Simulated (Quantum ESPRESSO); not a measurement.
# Carriers in CdSe, part 5 of 6

How do electrons and holes move in CdSe? Find the band edges, their curvature and the transport coefficients against doping.

Quantum ESPRESSO 7.5; DFT LDA, scalar-relativistic, plane waves, GBRV ultrasoft pseudopotentials.

So far, gap on the ground-state mesh (eV): step 2 (a first look on a coarse mesh) 0.242; step 3 (relaxation) 0.365. The relaxed cell has a = 6.015 Å (conventional setting).

## (7) Effective masses

Central differences along 13 directions give the curvature at each extremum. Two step lengths are used, which the caption names.

bands.in reads:

```
&CONTROL
  verbosity = 'high'
  calculation = 'bands'
  prefix      = 'x'
  outdir      = './tmp'
  pseudo_dir  = './pseudo'
/
&SYSTEM
  nbnd = 17
  ibrav       = 0
  nat         = 2
  ntyp        = 2
  ecutwfc     = 40.0
  ecutrho     = 240.0
  occupations = 'smearing'
  smearing    = 'gaussian'
  degauss     = 0.002
/
&ELECTRONS
  diago_full_acc = .true.
  diago_thr_init = 1.0d-9
  conv_thr         = 1.0d-12
  mixing_beta      = 0.7
  electron_maxstep = 100
/
ATOMIC_SPECIES
 Cd    112.4140  Cd.upf
 Se     78.9710  Se.upf
CELL_PARAMETERS angstrom
     0.000000000    3.007511480    3.007511480
     3.007511480    0.000000000    3.007511480
     3.007511480    3.007511480    0.000000000
ATOMIC_POSITIONS crystal
 Cd     0.000000000   0.000000000   0.000000000
 Se     0.750000000   0.750000000   0.750000000
K_POINTS crystal
 106
   0.000000000  0.000000000  0.000000000 1
   0.000000000  0.003829283  0.003829283 1
   0.003829283  0.000000000  0.003829283 1
   0.003829283  0.003829283  0.000000000 1
   0.002707712  0.002707712  0.005415423 1
  -0.002707712  0.002707712  0.000000000 1
   0.002707712  0.005415423  0.002707712 1
  -0.002707712  0.000000000  0.002707712 1
      [... 98 more points cut here ...]
```

The run is started by

```sh
$ OMP_NUM_THREADS=1 mpirun -n 4 pw.x -nk 4 -in bands.in > bands.out
```

What it wrote:

```text
[banner, memory and clock lines left out]
Program PWSCF v.7.5

     Atomic positions and unit cell read from directory:
     ./tmp/x.save/

     Message from routine setup:
     using ibrav=0 with symmetry is DISCOURAGED, use correct ibrav instead

     G-vector sticks info

     bravais-lattice index     =            0
     lattice parameter (alat)  =       8.0375  a.u.
     unit-cell volume          =     367.1542 (a.u.)^3
     number of atoms/cell      =            2
     number of atomic types    =            2
     number of electrons       =        18.00
     number of Kohn-Sham states=           17
     kinetic-energy cutoff     =      40.0000  Ry
     charge density cutoff     =     240.0000  Ry
     Exchange-correlation= SLA  PZ   NOGX NOGC
                           (   1   1   0   0   0   0   0)

     celldm(1)=   8.037503  celldm(2)=   0.000000  celldm(3)=   0.000000
     celldm(4)=   0.000000  celldm(5)=   0.000000  celldm(6)=   0.000000

     crystal axes: (cart. coord. in units of alat)
               a(1) = (   0.000000   0.707107   0.707107 )
               a(2) = (   0.707107   0.000000   0.707107 )
               a(3) = (   0.707107   0.707107   0.000000 )

     reciprocal axes: (cart. coord. in units 2 pi/alat)
               b(1) = ( -0.707107  0.707107  0.707107 )
               b(2) = (  0.707107 -0.707107  0.707107 )
               b(3) = (  0.707107  0.707107 -0.707107 )

     PseudoPot. # 1 for Cd read from file:
     ./pseudo/Cd.upf
     Pseudo is Ultrasoft + core correction, Zval = 12.0
     Using radial grid of  889 points,  6 beta functions with:
                l(1) =   0
                l(2) =   0
                l(3) =   1
                l(4) =   1
                l(5) =   2
                l(6) =   2
     Q(r) pseudized with  6 coefficients,  rinner =    1.000   1.000   1.000
                                                       1.000   1.000

     PseudoPot. # 2 for Se read from file:
     ./pseudo/Se.upf
     Pseudo is Ultrasoft + core correction, Zval =  6.0
     Using radial grid of  877 points,  6 beta functions with:
                l(1) =   0
                l(2) =   0
                l(3) =   1
                l(4) =   1
                l(5) =   2
                l(6) =   2
     Q(r) pseudized with  8 coefficients,  rinner =    1.300   1.300   1.300
                                                       1.300   1.300

     atomic species   valence    mass     pseudopotential
     Cd               12.00   112.41400     Cd( 1.00)
     Se                6.00    78.97100     Se( 1.00)

     24 Sym. Ops. (no inversion) found

   Cartesian axes

     site n.     atom                  positions (alat units)
         1        Cd     tau(   1) = (   0.0000000   0.0000000   0.0000000  )
         2        Se     tau(   2) = (   1.0606602   1.0606602   1.0606602  )

   Crystallographic axes

     site n.     atom                  positions (cryst. coord.)
         1        Cd     tau(   1) = (  0.0000000  0.0000000  0.0000000  )
         2        Se     tau(   2) = (  0.7500000  0.7500000  0.7500000  )

     number of k points=   106  Gaussian smearing, width (Ry)=  0.0020
                       cart. coord. in units 2pi/alat
        k(    1) = (   0.0000000   0.0000000   0.0000000), wk =   0.0188679
        k(    2) = (   0.0054154  -0.0000000   0.0000000), wk =   0.0188679
        k(    3) = (  -0.0000000   0.0054154   0.0000000), wk =   0.0188679
        k(    4) = (   0.0000000  -0.0000000   0.0054154), wk =   0.0188679
        k(    5) = (   0.0038293   0.0038293   0.0000000), wk =   0.0188679
        k(    6) = (   0.0038293  -0.0038293   0.0000000), wk =   0.0188679
        [...]

                       cryst. coord.
        k(    1) = (   0.0000000   0.0000000   0.0000000), wk =   0.0188679
        k(    2) = (  -0.0000000   0.0038293   0.0038293), wk =   0.0188679
        k(    3) = (   0.0038293  -0.0000000   0.0038293), wk =   0.0188679
        k(    4) = (   0.0038293   0.0038293  -0.0000000), wk =   0.0188679
        k(    5) = (   0.0027077   0.0027077   0.0054154), wk =   0.0188679
        k(    6) = (  -0.0027077   0.0027077   0.0000000), wk =   0.0188679
        [...]

     Dense  grid:    23049 G-vectors     FFT dimensions: (  40,  40,  40)

     Smooth grid:    12507 G-vectors     FFT dimensions: (  36,  36,  36)

     Dynamical RAM for                 wfc:       0.41 MB

     Dynamical RAM for     wfc (w. buffer):       0.41 MB

     Dynamical RAM for           str. fact:       0.70 MB

     Dynamical RAM for           local pot:       0.00 MB

     Dynamical RAM for          nlocal pot:       0.86 MB

     Dynamical RAM for                qrad:       2.49 MB

     Dynamical RAM for          rho,v,vnew:       2.52 MB

     Dynamical RAM for           G-vectors:       1.41 MB

     Dynamical RAM for          h,s,v(r/c):       0.05 MB

     Dynamical RAM for          <psi|beta>:       0.01 MB

     Dynamical RAM for                 psi:       0.81 MB

     Dynamical RAM for                hpsi:       0.81 MB

     Dynamical RAM for                spsi:       0.81 MB

     Dynamical RAM for      wfcinit/wfcrot:       0.82 MB

     Dynamical RAM for           addusdens:      16.71 MB

     Check: negative core charge=   -0.000001

     The potential is recalculated from file :
     ./tmp/x.save/charge-density

     negative rho (up, down):  2.192E-02 0.000E+00
     Starting wfcs are   13 randomized atomic wfcs +    4 random wfcs

     Band Structure Calculation
     Davidson diagonalization with overlap

     Computing kpt #:     1  of    27 on this pool

     Computing kpt #:     2  of    27 on this pool

     Computing kpt #:     3  of    27 on this pool

     Computing kpt #:     4  of    27 on this pool

     Computing kpt #:     5  of    27 on this pool

     Computing kpt #:     6  of    27 on this pool

     Computing kpt #:     7  of    27 on this pool

     Computing kpt #:     8  of    27 on this pool

     Computing kpt #:     9  of    27 on this pool

     Computing kpt #:    10  of    27 on this pool

     Computing kpt #:    11  of    27 on this pool

     Computing kpt #:    12  of    27 on this pool

     Computing kpt #:    13  of    27 on this pool

     Computing kpt #:    14  of    27 on this pool

     Computing kpt #:    15  of    27 on this pool

     Computing kpt #:    16  of    27 on this pool

[...]
Computing kpt #:    20  of    27 on this pool

     Computing kpt #:    21  of    27 on this pool

     Computing kpt #:    22  of    27 on this pool

     Computing kpt #:    23  of    27 on this pool

     Computing kpt #:    24  of    27 on this pool

     Computing kpt #:    25  of    27 on this pool

     Computing kpt #:    26  of    27 on this pool

     Computing kpt #:    27  of    27 on this pool

     ethr =  1.00E-09,  avg # of iterations = 66.9

     End of band structure calculation

          k = 0.0000 0.0000 0.0000 (  1471 PWs)   bands (ev):

    -7.4741  -2.6135  -2.6135  -2.6135  -2.1940  -2.1940   5.4274   5.4274
     5.4274   5.7921  11.1985  11.1985  11.1985  15.0074  16.6798  16.6798
    17.3518

          k = 0.0054-0.0000 0.0000 (  1499 PWs)   bands (ev):

    -7.4740  -2.6136  -2.6136  -2.6135  -2.1942  -2.1940   5.4209   5.4270
     5.4270   5.7987  11.1975  11.1990  11.1990  15.0088  16.6717  16.6799
    17.3523

          k =-0.0000 0.0054 0.0000 (  1499 PWs)   bands (ev):

    -7.4740  -2.6136  -2.6136  -2.6135  -2.1942  -2.1940   5.4209   5.4270
     5.4270   5.7987  11.1975  11.1990  11.1990  15.0088  16.6717  16.6799
    17.3523

          k = 0.0000-0.0000 0.0054 (  1499 PWs)   bands (ev):

    -7.4740  -2.6136  -2.6136  -2.6135  -2.1942  -2.1940   5.4209   5.4270
     5.4270   5.7987  11.1975  11.1990  11.1990  15.0088  16.6717  16.6799
    17.3523

     [... levels at further points cut ...]
          k = 0.0117-0.0117-0.0117 (  1522 PWs)   bands (ev):

    -7.4730  -2.6133  -2.6133  -2.6129  -2.1943  -2.1943   5.3457   5.4247
     5.4247   5.8696  11.1917  11.2028  11.2028  15.0268  16.6280  16.6280
    17.3305

     XML data file, pseudopotentials, collected wavefunctions
```

Run time: 18 s. Hardware: 4 MPI ranks of Arm Neoverse V1, shared host; peak memory 0.09 GiB; 71 s of CPU time.

Numbers from this step:

```
gap                             : 0.3646 eV
least direct gap at the extrema : 0.3646 eV
```

Principal masses from central differences at 0.008 and 0.03 1/Å; none where several bands meet, where no mass tensor could be fitted or where the gap at the point is too small for a parabola; 0.04 and 0.08 1/Å away from Γ, extrapolated to zero step, since the plane-wave count jumps with k. Band extrema:

```
      band  point  k1  k2  k3  valleys in the zone  degeneracy  E - E_VBM (eV)  direct gap there (eV)  m1 (m_e)  m2 (m_e)  m3 (m_e)  DOS mass of one valley (m_e)  conductivity mass (m_e)  non-parabolicity (1/eV)
conduction      Γ   0   0   0                    1           1          0.3646                 0.3646    0.0367    0.0367    0.0367                        0.0367                   0.0367                      2.5
   valence      Γ   0   0   0                    1           3               0                 0.3646         -         -         -                             -                        -                        -
```

Cartesian directions of the cell. Directional masses, by row:

```
      band  point  branch from the edge  offset from the edge (eV)  m along 100 (m_e)  m along 010 (m_e)  m along 001 (m_e)  m along 110 (m_e)  m along 101 (m_e)  m along 011 (m_e)  m along 111 (m_e)
conduction      Γ                     1                          0             0.0367             0.0367             0.0367             0.0368             0.0368             0.0368             0.0368
   valence      Γ                     1                          0               0.58               0.58               0.58               2.72               2.72               2.72               1.26
   valence      Γ                     2                          0               0.58               0.58               0.58              0.582              0.582              0.582               1.26
   valence      Γ                     3                          0             0.0372             0.0372             0.0372             0.0355             0.0355             0.0355              0.035
```

Band alignment, in eV, zero at the valence-band maximum:

```
              energy (eV)
conduction Γ         0.36
   valence Γ         0.00
   valence Γ         0.00
   valence Γ         0.00
```

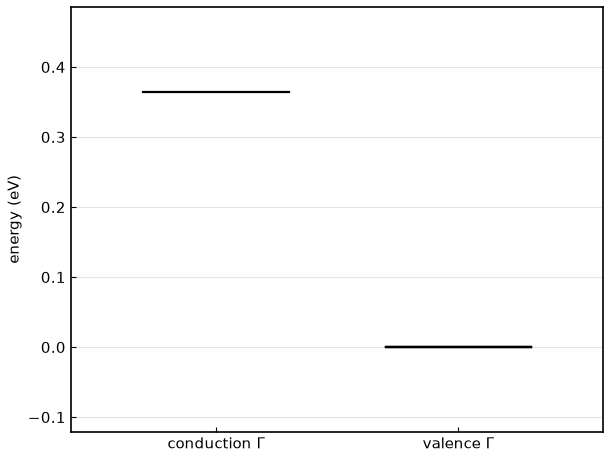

Band alignment.

The refined gap is 0.365 eV, within a few meV of the value on the ground-state mesh. The valence top is threefold here, which spin–orbit coupling would split.

(Continued in part 6 of 6.)

[Launcher and loader lines and one remark on files are left out of these logs.]

[Logs are printed without paths, hosts, clocks, repeated set-up lines and the standing remarks that a program may print on its own settings, such as how far it seeks lower states.]

[Hosts, paths, dates, database ids (printed as entryN), source tags and the programs' standing remarks are cut or masked in the printed files.]
